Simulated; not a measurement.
# C₂H₆AlNS: single points with varied inputs, part 2 of 2

Gaussian basis; the settings change from run to run. The steps go on from the part before.

### 7 revPBE0/6-31G

Set apart from the defaults: multiplicity 3, coordinates scaled by 1.12, D4 dispersion, high accuracy.

in.yaml

```yaml
crystal:
  periodic: [false, false, false]
  atoms:
    - {symbol: N, position_ang: [-0.824567, 1.840530, -0.094402]}
    - {symbol: C, position_ang: [-0.934851, 0.472829, 0.768834]}
    - {symbol: C, position_ang: [0.115402, -0.689207, 0.241669]}
    - {symbol: Al, position_ang: [1.883082, -1.346418, -0.883374]}
    - {symbol: S, position_ang: [0.034735, -2.471511, 0.705164]}
    - {symbol: H, position_ang: [-1.184415, 1.674349, -1.156292]}
    - {symbol: H, position_ang: [-1.467809, 2.655230, 0.359522]}
    - {symbol: H, position_ang: [-0.587696, 0.712970, 1.926595]}
    - {symbol: H, position_ang: [-2.068613, -0.009333, 0.859249]}
    - {symbol: H, position_ang: [1.641757, -1.723951, -2.599879]}
    - {symbol: H, position_ang: [3.466335, -1.179328, -0.104125]}
basis:
  gaussian: {orbitals: 6-31G}
magnetization: {spin_polarized: true, initial_magnetization: 2}
hamiltonian: {xc: {name: revPBE0}, dispersion: d4}
accuracy: high
```

Run with:

```sh
$ dft run in.yaml --threads 4 --pin off --events-out ev --progress --plain --max-ram 10444MiB
```

What it wrote, cut to the lines that bear on the results:

```text
Functional definition: revPBE0
  name "revPBE0"
  cite "Zhang & Yang, Phys. Rev. Lett. 80, 890 (1998) doi:10.1103/PhysRevLett.80.890"
  cite "Adamo & Barone, J. Chem. Phys. 110, 6158 (1999) doi:10.1063/1.478522"
  cite "Perdew, Burke & Ernzerhof, Phys. Rev. Lett. 77, 3865 (1996) doi:10.1103/PhysRevLett.77.3865"
[...]
1720 factors; integrals over basis functions are off by at most 5.6e-9 eV
[...]
mean field -21081.07974918 eV, -774.7153915134 hartree, gradient 8.5e-8 eV, S^2 2.014105; 2 other end points of the search recorded, 0 dependent functions left out
reference -21081.07975332 eV, -774.7153916653 hartree; 28, 26 occupied and 37, 39 virtual orbitals, 1720 factors
Total energy: -21081.59808379 eV, -774.7344399588 hartree
```

It took 2.7 s on 4 threads of Intel Xeon 6975P-C, shared host; peak memory 0.39 GiB.

⟨S²⟩ 2.014.

### 8 HSE06/aug-cc-pVTZ

in.yaml

```yaml
crystal:
  periodic: [false, false, false]
  atoms:
    - {symbol: N, position_ang: [-0.736220, 1.643330, -0.084288]}
    - {symbol: C, position_ang: [-0.834688, 0.422169, 0.686459]}
    - {symbol: C, position_ang: [0.103037, -0.615364, 0.215776]}
    - {symbol: Al, position_ang: [1.681323, -1.202159, -0.788727]}
    - {symbol: S, position_ang: [0.031013, -2.206707, 0.629610]}
    - {symbol: H, position_ang: [-1.057513, 1.494955, -1.032403]}
    - {symbol: H, position_ang: [-1.310544, 2.370741, 0.321002]}
    - {symbol: H, position_ang: [-0.524729, 0.636580, 1.720175]}
    - {symbol: H, position_ang: [-1.846976, -0.008333, 0.767187]}
    - {symbol: H, position_ang: [1.465855, -1.539242, -2.321320]}
    - {symbol: H, position_ang: [3.094942, -1.052971, -0.092969]}
basis:
  gaussian: {orbitals: aug-cc-pVTZ}
hamiltonian: {xc: {name: HSE06}}
```

Same command.

What it wrote, cut to the lines that bear on the results:

```text
Functional definition: HSE06
  name "HSE06"
  cite "Heyd, Scuseria & Ernzerhof, J. Chem. Phys. 118, 8207 (2003) doi:10.1063/1.1564060"
  cite "Krukau, Vydrov, Izmaylov & Scuseria, J. Chem. Phys. 125, 224106 (2006) doi:10.1063/1.2404663"
  cite "Heyd & Scuseria, J. Chem. Phys. 120, 7274 (2004) doi:10.1063/1.1668634"
  cite "Ernzerhof & Perdew, J. Chem. Phys. 109, 3313 (1998) doi:10.1063/1.476928"
  cite "Perdew, Burke & Ernzerhof, Phys. Rev. Lett. 77, 3865 (1996) doi:10.1103/PhysRevLett.77.3865"
  parent pbe
[...]
  # The whole range is PBE's own exchange, as in plane waves. The composition of these papers is wPBEh.
[...]
1698 factors; their error is unknown
167 factors; integrals over basis functions are off by at most 2.0e-6 eV
[...]
mean field -21083.41473940 eV, -774.8012008213 hartree, gradient 5.1e-5 eV, S^2 0.000000; 0 other end points of the search recorded, 0 dependent functions left out
reference -21083.41480994 eV, -774.8012034133 hartree; 27, 27 occupied and 349, 349 virtual orbitals, 1698 factors
Total energy: -21083.41480994 eV, -774.8012034133 hartree
```

Run time: 5.5 s. Hardware: 4 threads of Intel Xeon 6975P-C, shared host; peak memory 1.2 GiB.

### 9 B3LYP/def2-TZVPD

Set apart from the defaults: D3(BJ) dispersion, relativity set to scalar, the search for lower states set to off.

Changes to in.yaml since step 8:

```diff
@@ -15,3 +15,4 @@
 basis:
-  gaussian: {orbitals: aug-cc-pVTZ}
-hamiltonian: {xc: {name: HSE06}}
+  gaussian: {orbitals: def2-TZVPD}
+hamiltonian: {xc: {name: B3LYP}, dispersion: d3bj, pseudopotentials: {relativity: scalar}}
+scf: {lower_state_search: off}
```

Same command.

What it wrote, cut to the lines that bear on the results:

```text
Functional definition: B3LYP
  name "B3LYP"
  cite "Stephens, Devlin, Chabalowski & Frisch, J. Phys. Chem. 98, 11623 (1994) doi:10.1021/j100096a001"
  cite "Becke, Phys. Rev. A 38, 3098 (1988) doi:10.1103/PhysRevA.38.3098"
  cite "Lee, Yang & Parr, Phys. Rev. B 37, 785 (1988) doi:10.1103/PhysRevB.37.785"
  cite "Vosko, Wilk & Nusair, Can. J. Phys. 58, 1200 (1980) doi:10.1139/p80-159"
[...]
1409 factors; their error is unknown
[...]
mean field -21134.99986522 eV, -776.6969192295 hartree, gradient 2.0e-6 eV, S^2 0.000000; 0 other end points of the search recorded, 0 dependent functions left out
reference -21135.00020358 eV, -776.6969316638 hartree; 27, 27 occupied and 227, 227 virtual orbitals, 1409 factors
Total energy: -21135.46244323 eV, -776.7139186575 hartree
Relativity: scalar
Checks for a lower state left out: stability, starts, cluster_reference, orbital_swaps, neighbouring_geometries, increment
```

It took 2 s on 4 threads of Intel Xeon 6975P-C, shared host; peak memory 0.55 GiB.

### 10 PBE/aug-pcseg-2

Set apart from the defaults: charge -1, multiplicity 2, restricted open-shell orbitals, atoms shaken by 0.15 Å, the search for lower states set to light.

in.yaml

```yaml
crystal:
  periodic: [false, false, false]
  atoms:
    - {symbol: N, position_ang: [-0.737002, 1.463788, 0.177306]}
    - {symbol: C, position_ang: [-0.769270, 0.501036, 0.649165]}
    - {symbol: C, position_ang: [-0.007026, -0.660637, 0.277826]}
    - {symbol: Al, position_ang: [1.420446, -1.461442, -0.833447]}
    - {symbol: S, position_ang: [0.323398, -2.299508, 0.534534]}
    - {symbol: H, position_ang: [-0.924009, 1.450142, -0.984382]}
    - {symbol: H, position_ang: [-1.132623, 2.387935, 0.424419]}
    - {symbol: H, position_ang: [-0.321846, 0.808935, 1.543352]}
    - {symbol: H, position_ang: [-1.870709, -0.120568, 0.655971]}
    - {symbol: H, position_ang: [1.321522, -1.594696, -2.192725]}
    - {symbol: H, position_ang: [3.179479, -0.913766, -0.296750]}
basis:
  gaussian: {orbitals: aug-pcseg-2}
total_charge: -1
magnetization: {spin_polarized: false, initial_magnetization: 1}
hamiltonian: {xc: {name: PBE}}
scf: {lower_state_search: light}
output: {forces: true}
```

Same command.

What it wrote, cut to the lines that bear on the results:

```text
Functional definition: PBE
  name "PBE"
  cite "Perdew, Burke & Ernzerhof, Phys. Rev. Lett. 77, 3865 (1996) doi:10.1103/PhysRevLett.77.3865"
  parent pbe
[...]
1596 factors; their error is unknown
[...]
mean field -21075.38670636 eV, -774.5061760485 hartree, gradient 2.9e-6 eV, S^2 0.750000; 10 other end points of the search recorded, 0 dependent functions left out
[...]
reference -21075.38678630 eV, -774.5061789864 hartree; 28, 27 occupied and 348, 349 virtual orbitals, 1596 factors
Total energy: -21075.38678630 eV, -774.5061789864 hartree
Atom 0 at    -0.737002     1.463788     0.177306 Å, force     0.078393    31.490492   -21.554822 eV/Å
Atom 1 at    -0.769270     0.501036     0.649165 Å, force    -3.212610   -29.708972    14.999070 eV/Å
Atom 2 at    -0.007026    -0.660637     0.277826 Å, force     2.634794     0.011382    -2.780312 eV/Å
Atom 3 at     1.420446    -1.461442    -0.833447 Å, force     5.033018     4.598411     0.878942 eV/Å
Atom 4 at     0.323398    -2.299508     0.534534 Å, force    -4.205108    -3.702654     5.326563 eV/Å
Atom 5 at    -0.924009     1.450142    -0.984382 Å, force     0.535049     0.137231     2.309150 eV/Å
Atom 6 at    -1.132623     2.387935     0.424419 Å, force     0.409561    -1.059775     0.634306 eV/Å
Atom 7 at    -0.321846     0.808935     1.543352 Å, force     0.123033    -1.010016     4.299176 eV/Å
Atom 8 at    -1.870709    -0.120568     0.655971 Å, force     0.230248     0.527413     1.071432 eV/Å
Atom 9 at     1.321522    -1.594696    -2.192725 Å, force    -0.338282    -0.704985    -4.689373 eV/Å
Atom 10 at     3.179479    -0.913766    -0.296750 Å, force    -1.288097    -0.578528    -0.494132 eV/Å
Dipole moment:    -0.693298     0.401624     0.244187 e Å
```

Wall time 40 s (4 threads of Intel Xeon 6975P-C, shared host); peak memory 2.2 GiB.

Largest force 38.161 eV/Å.

### 11 The runs in one table

| level | charge | multiplicity | geometry | functions | energy (eV) | time |
| --- | --- | --- | --- | --- | --- | --- |
| B2PLYP/x2c-TZVPPall | 0 | 1 | relaxed | 261 | -21128.510 | 12 s |
| r2SCAN50/cc-pVTZ | 0 | 3 | relaxed | 242 | -21088.705 | 11 s |
| r2SCANh/6-31G | 0 | 1 | relaxed | 65 | -21085.485 | 0.7 s |
| PBE0/aug-cc-pVTZ | 0 | 1 | relaxed | 376 | -21084.237 | 6.5 s |
| B2GP-PLYP/pcseg-2 | 0 | 1 | relaxed | 242 | -21082.129 | 10 s |
| revPBE0/6-31G | 0 | 3 | scaled | 65 | -21081.598 | 2.7 s |
| HSE06/aug-cc-pVTZ | 0 | 1 | relaxed | 376 | -21083.415 | 5.5 s |
| B3LYP/def2-TZVPD | 0 | 1 | relaxed | 254 | -21135.462 | 2 s |
| PBE/aug-pcseg-2 | -1 | 2 | shaken | 376 | -21075.387 | 40 s |

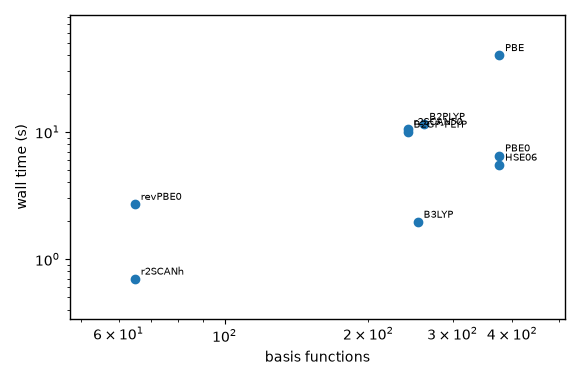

Wall time against the number of basis functions (shared host).

### 12 Results

The summary covers parts 1 to 2.

| quantity | value |
| --- | --- |
| runs | 9 |
| quickest | r2SCANh/6-31G, 0.7 s |
| slowest | PBE/aug-pcseg-2, 40 s |
| spread of total energies, same state and geometry | 53.3 eV |
| dipole, same state and geometry | 3.20 to 3.34 D |

What this shows: Run time spans a factor of 57, from r2SCANh/6-31G to PBE/aug-pcseg-2. The jobs differ in tasks and options as well as level. The totals spread over 53 eV; they can't be compared across methods or bases. Some of these runs are scalar-relativistic and others not, which shifts the totals of all-electron atoms past neon by several eV an atom and more; core potentials, where a basis has them, take the core out of the total altogether. At the PBE0-D4/def2-TZVP geometry and in the same state, the sound runs without point charges leave forces up to 0.54 eV/Å (B2GP-PLYP/pcseg-2). At that geometry and state the dipole changes by 4 % between the lowest and highest value.
